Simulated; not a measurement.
**CH4NSi (charge −1): geometry relaxation**

System: CH4NSi, charge −1, SMILES [CH2-][SiH]=N.
Method: RKS PBE0-D4/def2-TZVPD.

Figures and captions count atoms from 1; the log counts them from 0 in places.

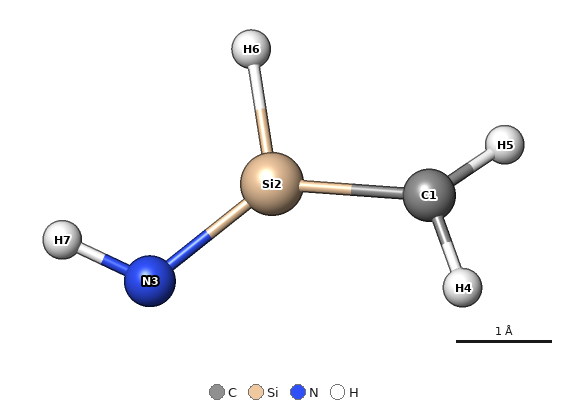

Figure 1. The starting structure (ball-and-stick view, seen at a tilt; atoms are numbered from 1 in the order of the input). Bond lengths as drawn: C–H 1.09 Å, C–Si 1.78 Å, H–N 1.02 Å, H–Si 1.53 Å and N–Si 1.65 Å.

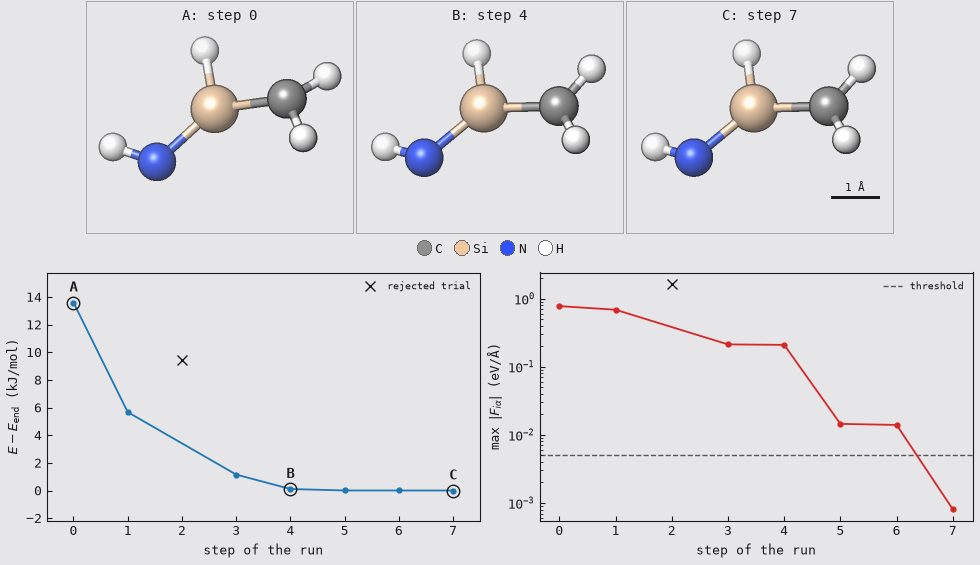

Figure 2. Frames of the relaxation (ball-and-stick view, seen at a tilt) above the curves, on which the letters mark them (the first geometry is step 0 here and step 1 in the log).

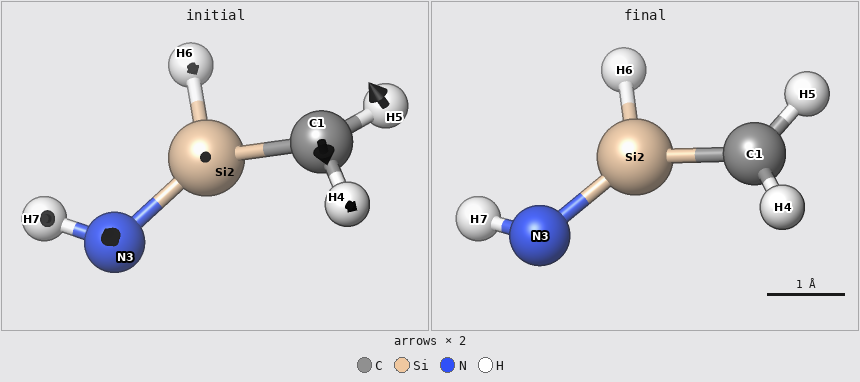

Figure 3. Before (left) and after (right) the relaxation, at one scale (ball-and-stick view, seen at a tilt). The black arrows give the displacements, magnified 2 times. H5 moves most after the best rigid fit: 0.21 Å. By element the largest moves are H 0.21 Å, C 0.20 Å, N 0.19 Å, Si 0.06 Å. Distances before and after: C1–Si2 1.778 → 1.730 Å, Si2–H6 1.532 → 1.518 Å, N3–H7 1.021 → 1.014 Å, Si2–N3 1.646 → 1.640 Å. Among the angles that change: Si2–C1–H4 118.3° → 125.3°, H4–C1–H5 110.8° → 115.9°, Si2–N3–H7 116.0° → 113.5°. The energy falls by 13.6 kJ/mol in 7 geometry steps. The largest force component goes from 0.78 to 0.00081 eV/Å. The line search rejected the trial step at point 2 (counted from 0) and went back. (Atoms are counted from 1 in the order of the input.)

The input and output of the run follow.

### Input file
```yaml
crystal:
  periodic: [false, false, false]
  atoms:
    - {symbol: C, position_ang: [-0.990720, 0.489090, -0.841420]}
    - {symbol: Si, position_ang: [0.278610, 0.008050, 0.306170]}
    - {symbol: N, position_ang: [1.129260, -1.388900, 0.487610]}
    - {symbol: H, position_ang: [-1.470110, -0.288430, -1.438560]}
    - {symbol: H, position_ang: [-1.719410, 1.235850, -0.518530]}
    - {symbol: H, position_ang: [0.713120, 1.240710, 1.105720]}
    - {symbol: H, position_ang: [2.059260, -1.296370, 0.899020]}
basis:
  gaussian: {orbitals: def2-TZVPD}
total_charge: -1
hamiltonian: {xc: pbe0, dispersion: d4}
relax: {f_tol: 0.005, max_steps: 200}
```

Launched with:
```bash
dft run in.yaml --threads 2 --pin off --events-out ev --progress --plain --max-ram 4352MiB
```

### Output
```
Functional definition: PBE0
  name "PBE0"
  cite "Adamo & Barone, J. Chem. Phys. 110, 6158 (1999) doi:10.1063/1.478522"
  cite "Perdew, Burke & Ernzerhof, Phys. Rev. Lett. 77, 3865 (1996) doi:10.1103/PhysRevLett.77.3865"
  parent pbe
  parameter a = 0.25
  parameter kappa = 0.804
  parameter beta = 0.06672455060314922
  exchange = (1 - a)*pbe_x(kappa = kappa, mu = beta*pi^2/3) + a*exact_x
  correlation = pbe_c(beta = beta)
853 factors; their error is unknown
mean field evaluation 1: about -10457.7483 eV, gradient 5.3e1 eV
mean field evaluation 2: about -10443.7521 eV, gradient 8.8e1 eV
mean field evaluation 4: about -10463.9010 eV, gradient 8.1e0 eV
mean field evaluation 8: about -10464.0655 eV, gradient 3.7e-2 eV
mean field evaluation 16: about -10464.0688 eV, gradient 3.7e-5 eV
mean field -10464.06876703 eV, -384.5474343879 hartree, gradient 3.7e-5 eV, S^2 0.000000; 0 other end points of the search recorded, 0 dependent functions left out
the calculation of the forces begins
reference -10464.06880163 eV, -384.5474356593 hartree; 16, 16 occupied and 137, 137 virtual orbitals, 853 factors
relax step   1: F+E_penalty+E_count = -10464.19372418 eV  Δ(F+E_penalty+E_count) = +0.000e0 eV  max|allowed force component| = 7.792e-1 eV/Å  Δτ_max = 0.0000 Å  (27 SCF iters, accepted)
these checks for a lower state are left out or cut short: starts, cluster_reference, orbital_swaps, neighbouring_geometries, increment
853 factors; their error is unknown
mean field -10464.15056221 eV, -384.5504403051 hartree, gradient 1.4e-5 eV, S^2 0.000000; 0 other end points of the search recorded, 0 dependent functions left out
the calculation of the forces begins
reference -10464.15059659 eV, -384.5504415686 hartree; 16, 16 occupied and 137, 137 virtual orbitals, 853 factors
relax step   2: F+E_penalty+E_count = -10464.27585322 eV  Δ(F+E_penalty+E_count) = -8.213e-2 eV  max|allowed force component| = 6.891e-1 eV/Å  Δτ_max = 0.1109 Å  (31 SCF iters, accepted)
these checks for a lower state are left out or cut short: starts, cluster_reference, orbital_swaps, neighbouring_geometries, increment
853 factors; their error is unknown
mean field -10464.11079465 eV, -384.5489788744 hartree, gradient 1.5e-5 eV, S^2 0.000000; 0 other end points of the search recorded, 0 dependent functions left out
the calculation of the forces begins
reference -10464.11082858 eV, -384.5489801213 hartree; 16, 16 occupied and 137, 137 virtual orbitals, 853 factors
relax step   3: F+E_penalty+E_count = -10464.23710944 eV  Δ(F+E_penalty+E_count) = +3.874e-2 eV  max|allowed force component| = 1.657e0 eV/Å  Δτ_max = 0.1399 Å  (31 SCF iters, rejected (line search))
these checks for a lower state are left out or cut short: starts, cluster_reference, orbital_swaps, neighbouring_geometries, increment
853 factors; their error is unknown
mean field evaluation 32: about -10464.1295 eV, gradient 5.9e0 eV
mean field -10464.19699223 eV, -384.5521465771 hartree, gradient 1.2e-5 eV, S^2 0.000000; 0 other end points of the search recorded, 0 dependent functions left out
the calculation of the forces begins
reference -10464.19702626 eV, -384.5521478275 hartree; 16, 16 occupied and 137, 137 virtual orbitals, 853 factors
relax step   4: F+E_penalty+E_count = -10464.32267933 eV  Δ(F+E_penalty+E_count) = -4.683e-2 eV  max|allowed force component| = 2.133e-1 eV/Å  Δτ_max = 0.0682 Å  (32 SCF iters, accepted)
these checks for a lower state are left out or cut short: starts, cluster_reference, orbital_swaps, neighbouring_geometries, increment
853 factors; their error is unknown
mean field -10464.20767385 eV, -384.5525391193 hartree, gradient 1.4e-5 eV, S^2 0.000000; 0 other end points of the search recorded, 0 dependent functions left out
the calculation of the forces begins
reference -10464.20770765 eV, -384.5525403613 hartree; 16, 16 occupied and 137, 137 virtual orbitals, 853 factors
relax step   5: F+E_penalty+E_count = -10464.33349712 eV  Δ(F+E_penalty+E_count) = -1.082e-2 eV  max|allowed force component| = 2.099e-1 eV/Å  Δτ_max = 0.0658 Å  (31 SCF iters, accepted)
these checks for a lower state are left out or cut short: starts, cluster_reference, orbital_swaps, neighbouring_geometries, increment
853 factors; their error is unknown
mean field -10464.20882759 eV, -384.5525815184 hartree, gradient 2.2e-5 eV, S^2 0.000000; 0 other end points of the search recorded, 0 dependent functions left out
the calculation of the forces begins
reference -10464.20886138 eV, -384.5525827600 hartree; 16, 16 occupied and 137, 137 virtual orbitals, 853 factors
relax step   6: F+E_penalty+E_count = -10464.33459697 eV  Δ(F+E_penalty+E_count) = -1.100e-3 eV  max|allowed force component| = 1.451e-2 eV/Å  Δτ_max = 0.0094 Å  (32 SCF iters, accepted)
these checks for a lower state are left out or cut short: starts, cluster_reference, orbital_swaps, neighbouring_geometries, increment
853 factors; their error is unknown
mean field -10464.20881710 eV, -384.5525811330 hartree, gradient 2.2e-5 eV, S^2 0.000000; 0 other end points of the search recorded, 0 dependent functions left out
the calculation of the forces begins
reference -10464.20885089 eV, -384.5525823746 hartree; 16, 16 occupied and 137, 137 virtual orbitals, 853 factors
relax step   7: F+E_penalty+E_count = -10464.33460240 eV  Δ(F+E_penalty+E_count) = -5.425e-6 eV  max|allowed force component| = 1.400e-2 eV/Å  Δτ_max = 0.0032 Å  (33 SCF iters, accepted)
these checks for a lower state are left out or cut short: starts, cluster_reference, orbital_swaps, neighbouring_geometries, increment
853 factors; their error is unknown
mean field evaluation 64: about -10464.2088 eV, gradient 3.2e-3 eV
mean field -10464.20883554 eV, -384.5525818105 hartree, gradient 2.2e-5 eV, S^2 0.000000; 0 other end points of the search recorded, 0 dependent functions left out
the calculation of the forces begins
reference -10464.20886932 eV, -384.5525830521 hartree; 16, 16 occupied and 137, 137 virtual orbitals, 853 factors
relax step   8: F+E_penalty+E_count = -10464.33461606 eV  Δ(F+E_penalty+E_count) = -1.366e-5 eV  max|allowed force component| = 8.070e-4 eV/Å  Δτ_max = 0.0016 Å  (33 SCF iters, accepted)
853 factors; their error is unknown
mean field -10464.20883554 eV, -384.5525818104 hartree, gradient 5.7e-5 eV, S^2 0.000000; 1 other end points of the search recorded, 0 dependent functions left out
the calculation of the forces begins
reference -10464.20886932 eV, -384.5525830521 hartree; 16, 16 occupied and 137, 137 virtual orbitals, 853 factors
Total energy: -10464.33464985 eV, -384.5572054011 hartree
Atom 0 at    -1.086628     0.368494    -0.706612 Å, force     0.000199    -0.000807    -0.000105 eV/Å
Atom 1 at     0.305856     0.008834     0.255531 Å, force    -0.000285    -0.000077    -0.000225 eV/Å
Atom 2 at     1.233652    -1.340631     0.337430 Å, force    -0.000312    -0.000055    -0.000124 eV/Å
Atom 3 at    -1.545781    -0.306041    -1.423222 Å, force     0.000108     0.000233     0.000030 eV/Å
Atom 4 at    -1.557944     1.342441    -0.603032 Å, force    -0.000179     0.000356     0.000057 eV/Å
Atom 5 at     0.654047     1.193406     1.138220 Å, force     0.000015     0.000677     0.000284 eV/Å
Atom 6 at     1.996808    -1.266503     1.001696 Å, force     0.000454    -0.000328     0.000083 eV/Å
Dipole moment:     0.058121     0.308618     0.203315 e Å
```

### Trajectory as extended XYZ (Å, eV, eV/Å), 8 frames, from step=1 to step=8
```
7
Properties=species:S:1:pos:R:3:forces:R:3 step=1 energy=-10464.19372
C    -0.9907    0.4891   -0.8414    0.2233  -0.6932   0.7792
Si    0.2786    0.0080    0.3062   -0.1879   0.4049  -0.4635
N     1.1293   -1.3889    0.4876    0.0438   0.2351  -0.1600
H    -1.4701   -0.2884   -1.4386    0.0887  -0.0174  -0.1340
H    -1.7194    1.2358   -0.5185    0.2487   0.2019  -0.0081
H     0.7131    1.2407    1.1057   -0.0605  -0.1798  -0.0231
H     2.0593   -1.2964    0.8990   -0.3561   0.0484   0.0096
7
Properties=species:S:1:pos:R:3:forces:R:3 step=2 energy=-10464.27585
C    -1.0266    0.4352   -0.8059   -0.0062  -0.0460   0.6410
Si    0.3055    0.0122    0.2656   -0.3886   0.2928  -0.2876
N     1.1852   -1.3673    0.3943    0.5818   0.0993   0.3173
H    -1.5291   -0.3191   -1.4162    0.0966   0.1581  -0.0116
H    -1.6510    1.3126   -0.5522    0.4301  -0.3987  -0.1718
H     0.6819    1.2076    1.1375   -0.0247  -0.0944  -0.0852
H     2.0341   -1.2812    0.9771   -0.6891  -0.0112  -0.4021
7
Properties=species:S:1:pos:R:3:forces:R:3 step=3 energy=-10464.23711 accepted=F
C    -1.0315    0.3962   -0.7098   -1.6574  -0.0166  -1.2260
Si    0.2892   -0.0228    0.2309    1.5590  -0.4646   1.0473
N     1.2290   -1.3755    0.3510   -0.1798   0.3131  -0.0149
H    -1.5163   -0.2946   -1.4010   -0.0863   0.2178  -0.0251
H    -1.5390    1.3445   -0.5286    0.0902  -0.1440  -0.0929
H     0.5703    1.2000    1.0534    0.3318   0.1234   0.3602
H     1.9982   -1.2479    1.0042   -0.0575  -0.0289  -0.0487
7
Properties=species:S:1:pos:R:3:forces:R:3 step=4 energy=-10464.32268
C    -1.0501    0.4001   -0.7524   -0.2133  -0.0078   0.0965
Si    0.3039    0.0113    0.2611   -0.0148   0.0108  -0.0385
N     1.2005   -1.3598    0.3739    0.0881   0.0894   0.0382
H    -1.5278   -0.3105   -1.4302    0.0829   0.1457   0.0778
H    -1.6105    1.3229   -0.5645    0.2037  -0.2088  -0.0921
H     0.6729    1.2027    1.1289   -0.0085  -0.0220  -0.0099
H     2.0110   -1.2666    0.9831   -0.1382  -0.0073  -0.0721
7
Properties=species:S:1:pos:R:3:forces:R:3 step=5 energy=-10464.33350
C    -1.0882    0.3704   -0.7104    0.2099  -0.0787   0.1375
Si    0.3048    0.0089    0.2554   -0.1090   0.0806  -0.0456
N     1.2273   -1.3410    0.3409    0.0494  -0.0614   0.0003
H    -1.5385   -0.3094   -1.4233   -0.0774  -0.0196  -0.0716
H    -1.5555    1.3412   -0.5956   -0.0822   0.0853  -0.0299
H     0.6533    1.1952    1.1360    0.0032  -0.0006   0.0023
H     1.9969   -1.2654    0.9970    0.0060  -0.0056   0.0068
7
Properties=species:S:1:pos:R:3:forces:R:3 step=6 energy=-10464.33460
C    -1.0865    0.3683   -0.7068   -0.0101   0.0062  -0.0042
Si    0.3053    0.0082    0.2558    0.0145   0.0006   0.0074
N     1.2336   -1.3411    0.3386   -0.0016   0.0014  -0.0005
H    -1.5466   -0.3045   -1.4241    0.0022  -0.0106  -0.0025
H    -1.5586    1.3418   -0.6032    0.0042   0.0041   0.0053
H     0.6549    1.1930    1.1381   -0.0043  -0.0021  -0.0029
H     1.9979   -1.2658    1.0016   -0.0050   0.0004  -0.0026
7
Properties=species:S:1:pos:R:3:forces:R:3 step=7 energy=-10464.33460
C    -1.0863    0.3687   -0.7065    0.0028  -0.0035   0.0020
Si    0.3063    0.0087    0.2555   -0.0140   0.0032  -0.0062
N     1.2335   -1.3412    0.3370    0.0026   0.0017   0.0016
H    -1.5461   -0.3067   -1.4219    0.0001   0.0014  -0.0024
H    -1.5570    1.3431   -0.6041   -0.0010   0.0000   0.0012
H     0.6528    1.1930    1.1390    0.0053   0.0012   0.0013
H     1.9967   -1.2657    1.0010    0.0041  -0.0041   0.0026
7
Properties=species:S:1:pos:R:3:forces:R:3 step=8 energy=-10464.33462
C    -1.0866    0.3685   -0.7066    0.0002  -0.0008  -0.0001
Si    0.3059    0.0088    0.2555   -0.0003  -0.0001  -0.0002
N     1.2337   -1.3406    0.3374   -0.0003  -0.0001  -0.0001
H    -1.5458   -0.3060   -1.4232    0.0001   0.0002   0.0000
H    -1.5579    1.3424   -0.6030   -0.0002   0.0004   0.0001
H     0.6540    1.1934    1.1382    0.0000   0.0007   0.0003
H     1.9968   -1.2665    1.0017    0.0005  -0.0003   0.0001
```

### Key numbers

| quantity | value |
| --- | --- |
| outcome | converged |
| total energy | −10464.3346 eV |
| mean-field energy | −10464.2089 eV |
| dispersion energy | −0.1258 eV |
| SCF solution under orbital rotations | stable |
| largest force (length of the vector) at the end | 0.001 eV/Å |
| hardware | 2 threads of Intel Xeon, 11 GiB of memory available, shared host |
| wall time | 17 s (CPU time 32 s) |
| peak memory | 0.29 GiB |
